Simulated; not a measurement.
**Zn2GeN2: single-point calculation**

- system: Zn2GeN2 (P-3m1, 5 atoms in the cell)
- method: DFT, PBE, dispersion d3bj, plane waves, PAW, no spin polarisation

The structure was made by a generator, so it may or may not be a known phase. Figures and captions count atoms from 1; the log counts them from 0 in places.

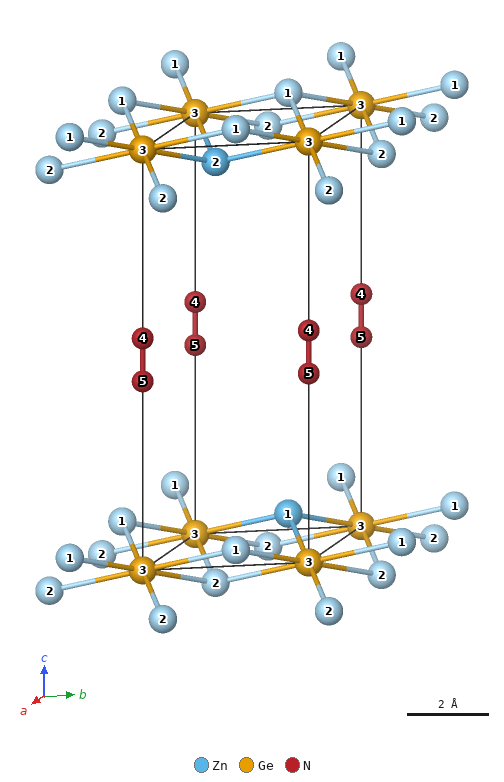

**Figure 1.** The input geometry (ball-and-stick view of the cell of the calculation, seen slightly off an axis; neighbours outside the cell are drawn fainter; atoms are numbered from 1 in the order of the input). An atom can appear more than once, as a periodic image. Near neighbours in the periodic cell (some may lie outside the picture): Zn has 3 Ge at 2.54 Å; Ge has 6 Zn at 2.54 Å; N has 1 N at 1.10 Å.

**Key numbers**

```csv
quantity,value
outcome,converged
space group (tolerance 0.01 Å),P-3m1 (164)
electrons treated,48
free energy,−11700.3861 eV
Fermi energy,1.513 eV
gap on the k-point mesh,none (metallic)
pressure,−0.55 GPa
largest force (length of the vector),0.052 eV/Å
hardware,"1 thread of Intel Xeon @ 2.50GHz (Skylake/Cascade Lake), 189 GiB of memory available, shared host"
wall time,75 s
peak memory,0.8 GiB
```

Settings chosen away from the usual ones: kpoints.mp_grid.shift set to [0.5, 0.5, 0.5]; hamiltonian.dispersion set to d3bj. Warnings of the run: the k-point mesh lowers the symmetry that the run can use.

**Input**
```yaml
crystal:
  lattice:
    - [4.2386078391, 0.0, 0.0]
    - [-2.1193039195, 3.6707420653, 0.0]
    - [0.0, 0.0, 10.7873701134]
  atoms:
    - { symbol: Zn, position: [0.3333333333, 0.6666666667, 0.0646624002] }
    - { symbol: Zn, position: [0.6666666667, 0.3333333333, 0.9353375998] }
    - { symbol: Ge, position: [0.0, 0.0, 0.0] }
    - { symbol: "N", position: [0.0, 0.0, 0.5510986362] }
    - { symbol: "N", position: [0.0, 0.0, 0.4489013638] }
basis:
  ecutwfc: 420
kpoints:
  mp_grid: { grid: [12, 12, 4], shift: [0.5, 0.5, 0.5] }
hamiltonian:
  xc: pbe
  dispersion: d3bj
scf:
  occupations: { method: gaussian, width: 0.1 }
output:
  forces: true
  eigenvalues: true
  stress: true
```

Run as:
```bash
dft run input.yaml --threads 1 --pin off --max-ram 2560MiB --backend cpu --events-out ev --progress --plain --runs-dir out
```

**What the program printed**
```
Warning: crystal.symmetry: narrowed to the stabiliser of the k-point mesh — unitary ops 12 → 4; excluded 8 operations that carry a point of the 12×12×4 mesh (shift [0.5, 0.5, 0.5]) off the mesh (the run samples exactly the mesh kpoints.mp_grid names, as under crystal.symmetry.detect: false, and its converged state has the mesh's symmetry, not the crystal's; ε∞, the Born charges and the force constants of a linear response (`dielectric:` by the response, `phonons.method: dfpt`) are averaged over those of the crystal's operations that the state keeps within a tolerance, where `mesh_tensors`, `unaveraged_element` or `gamma_mean_max_change_ev_ang2` stands beside them; a row that `dielectric.field_direction` solves alone is averaged likewise, with nothing beside; a Γ-centred mesh of equal divisions is mapped onto itself by every operation and keeps the whole group, as does a half-shifted one under kpoints.further_shifts: images)
Engine: dft, x86_64-unknown-linux-gnu
Pseudopotentials: kind: paw
Pseudopotential: Zn, paw, valence charge 12, recommended cutoff 420 eV (normal), Zn.paw
Pseudopotential: Ge, paw, valence charge 14, recommended cutoff 420 eV (normal), Ge.paw
Pseudopotential: N, paw, valence charge 5, recommended cutoff 420 eV (normal), N.paw
Functional definition: PBE
  parameter kappa = 0.804
  parameter beta = 0.06672455060314922
  exchange = pbe_x(kappa = kappa, mu = beta*pi^2/3)
  correlation = pbe_c(beta = beta)
Crystal: 5 atoms, lattice volume = 167.839 Å³
Basis set: ecut = 420 eV, 3259 PW (Γ), exchange–correlation on 60×60×150 points (8 copies of the dense FFT grid, shifted against one another)
Bands: 29, of which v1, the nominal top of the filled ones, is band 24 counted from 1 (23 counted from 0)
Symmetry: 4 space group operations
k-points: 156 of 576
Non-local potential: Zn, projectors of the file, l = 0: 2, l = 1: 2, l = 2: 3, l = 3: 1
Non-local potential: Ge, projectors of the file, l = 0: 2, l = 1: 2, l = 2: 3, l = 3: 1
Non-local potential: N, projectors of the file, l = 0: 2, l = 1: 2, l = 2: 1
PAW form: soft (Blöchl's): semilocal exchange-correlation on the pseudo side does not see the compensation charge
PAW one-centre angular grid: Zn, 590 points (default); XC on 64 Gauss nodes
PAW one-centre angular grid: Ge, 590 points (default); XC on 64 Gauss nodes
PAW one-centre angular grid: N, 110 points (default); XC on 64 Gauss nodes
Initial density: superposition of atomic densities (neutral atoms: chi_scale 0, normalization atom), corrected by the library's trained network
Initial wavefunctions: pseudopotential atomic-orbital guess
Functional: x = pbe(κ = 0.804, μ = 0.2195149727645171), c = pbe(β = 0.06672455060314922)
SCF iter   1: F=—  HF=-11700.383521 eV  |F-HF|=—  |Δ(HF+E_count)|=         —  Δρ=3.95e-3  dr2=3.02e-2  ethr=1.77e-3  ⟨swp⟩=5.9  Hψ=20477  notcnv=0
preconditioner: auto → LDOS  [insulator: Δε(μ)=0.117 eV  Ē_g=13.293 eV  σ=0.100 eV  W_gap=0.59  n_scr=36 (ndim 8)  ℏωp=19.9 eV  f_vac=0.435  D(μ)=0.86/eV (n_scr^D=2)  ε∞_Penn≈3.2  β→1.0]
SCF iter   2: F=—  HF=-11700.390974 eV  |F-HF|=—  |Δ(HF+E_count)|=   7.45e-3  Δρ=2.65e-3  dr2=1.14e-2  ethr=6.29e-5  ⟨swp⟩=2.0  Hψ=10168  notcnv=0  defer=103
SCF iter   3: F=—  HF=-11700.386292 eV  |F-HF|=—  |Δ(HF+E_count)|=   4.68e-3  Δρ=5.43e-4  dr2=4.27e-4  ethr=2.37e-5  ⟨swp⟩=2.0  Hψ=7848  notcnv=0  defer=103
SCF iter   4: F=—  HF=-11700.386167 eV  |F-HF|=—  |Δ(HF+E_count)|=   1.25e-4  Δρ=2.08e-4  dr2=4.41e-5  ethr=8.90e-7  ⟨swp⟩=2.0  Hψ=9099  notcnv=0  defer=98
SCF iter   5: F=—  HF=-11700.386064 eV  |F-HF|=—  |Δ(HF+E_count)|=   1.02e-4  Δρ=5.11e-5  dr2=2.80e-6  ethr=9.18e-8  ⟨swp⟩=2.0  Hψ=7194  notcnv=0  defer=98
SCF iter   6: F=—  HF=-11700.386065 eV  |F-HF|=—  |Δ(HF+E_count)|=   1.32e-6  Δρ=1.23e-5  dr2=1.83e-7  ethr=5.84e-9  ⟨swp⟩=2.0  Hψ=8152  notcnv=0  defer=98
SCF iter   7: F=-11700.386065 eV  HF=-11700.386065 eV  |F-HF|=2.35e-8  |Δ(HF+E_count)|=   8.97e-8  Δρ=3.36e-6  dr2=1.60e-8  ethr=2.08e-10  ⟨swp⟩=7.8  Hψ=19490  notcnv=0
SCF 1 converged in 7 iterations: F = -11700.386065 eV  dr2 = 1.60e-8
  greatest PAW one-centre occupation: 0.998 electrons in one spin orbital (limit 2), on the Ge atom at site 2 (counted from 0), in its partial waves of l = 2
```

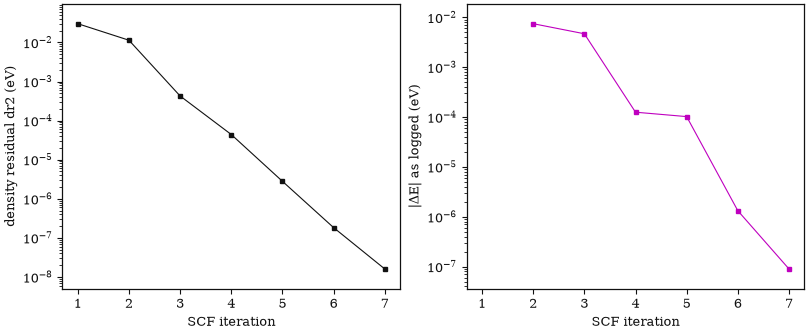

**Figure 2.** Convergence of the self-consistent field: density residual dr2 and size of the energy change against the SCF iteration. The residual falls at every step.

```
SCF converged after 7 iterations
Free energy (F): -11700.386065 eV
Harris-Foulkes:  -11700.386065 eV  (|F-HF|=2.35e-8)
Internal energy: -11700.381162 eV  (E = F + TS)
E sigma→0 (E₀):  -11700.383614 eV
Entropy (-TS):   -0.004903 eV (-0.981 meV/atom)
Fermi energy:    1.513218 eV
--- Per-component energies (eV) ---
  E_band       = -459.591799
  E_kinetic    = 621.597080
  E_local      = -12358.732652  (includes V_loc(G=0)·N_el)
  E_nonlocal   = 1737.772773
  E_hartree    = 5494.746720
  E_xc         = -463.428996
  E_vxc        = -311.623092  (∫ρ·V_xc dr)
  E_paw        = -5925.934853  (= ΣΔE_a)
  E_vpaw       = -1138.102613  (= ΣTr[D̂ρ^β])
  E_aug_tail   = -0.000162  (compensation charges beyond the density's cutoff)
  E_ewald      = -805.812480
  E_disp       = -0.588592  (pairwise vdW)
  E_smearing   = -0.004903  (= −TS)
  E_closure    = 0.000000  (closes the sum)
  Σ components = -11700.386065   (vs F -11700.386065, Δ=0.00e0)
--- Forces (eV/Å), atoms counted from 1 ---
  atom   1  Zn    -0.00350850     0.00202563     0.05140148
  atom   2  Zn     0.00350850    -0.00202563    -0.05140148
  atom   3  Ge     0.00000000     0.00000000     0.00000000
  atom   4  N     -0.00003505     0.00002024     0.01639100
  atom   5  N      0.00003505    -0.00002024    -0.01639100
  max |Σ_I F_I| component: 0.00e0 eV/Å
--- Stress (GPa, compression-positive) ---
       -0.732376       0.028726      -0.004567
        0.028726      -0.699206       0.002637
       -0.004567       0.002637      -0.204280
  P = ⅓ Tr σ = -0.5453 GPa (-5.453 kbar)
--- Band table (eV; the first three rows and the last of 156) ---
  k-point 0: bands = ["-22.7445", "-22.7442", "-22.7159", "-22.6992", "-22.6989", "-22.6978", "-8.8293", "-8.0968", "-6.1255", "-6.1183", "-6.0422", "-6.0312", "-5.9963", "-5.9910", "-5.9035", "-5.5592", "-5.5574", "-5.4817", "-5.4779", "-5.4725", "-4.8786", "-1.2738", "1.1479", "1.8695", "2.8661", "3.6639", "3.6963", "4.0645", "4.2214"]
  k-point 1: bands = ["-22.7445", "-22.7442", "-22.7159", "-22.6992", "-22.6989", "-22.6978", "-8.8297", "-8.0960", "-6.1255", "-6.1183", "-6.0422", "-6.0313", "-5.9963", "-5.9910", "-5.9035", "-5.5592", "-5.5574", "-5.4808", "-5.4778", "-5.4725", "-4.8820", "-1.2661", "1.1471", "1.8694", "2.8583", "3.6570", "3.6967", "4.0872", "4.2212"]
  k-point 2: bands = ["-22.7445", "-22.7439", "-22.7141", "-22.6990", "-22.6988", "-22.6977", "-8.6796", "-8.0874", "-6.1151", "-6.0867", "-6.0837", "-6.0400", "-5.9998", "-5.9849", "-5.8735", "-5.5748", "-5.5667", "-5.4990", "-5.4890", "-5.4729", "-4.8527", "-1.1052", "-0.0529", "1.2437", "2.9939", "3.5517", "3.6788", "3.9104", "4.7989"]
  k-point 155: bands = ["-22.7461", "-22.7409", "-22.7052", "-22.6989", "-22.6986", "-22.6967", "-8.0401", "-7.7010", "-6.2691", "-6.0811", "-6.0694", "-5.9553", "-5.8739", "-5.8509", "-5.7189", "-5.7054", "-5.6770", "-5.5545", "-5.4692", "-5.2201", "-4.7437", "-4.0381", "-0.0713", "0.6321", "1.1878", "3.0196", "3.4893", "3.6000", "5.1975"]
```

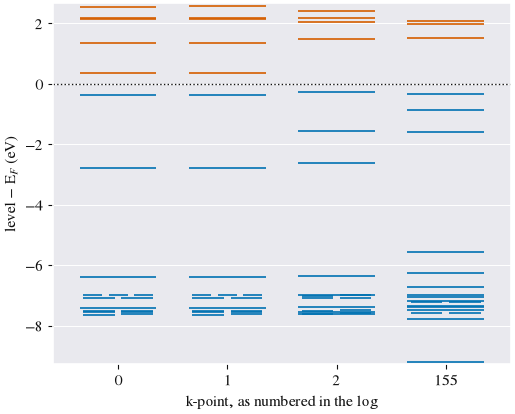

**Figure 3.** Kohn–Sham levels near the Fermi level (dotted) at the few k-points that the log prints; levels within 0.02 eV of each other stand side by side. The system is metallic on the full mesh.
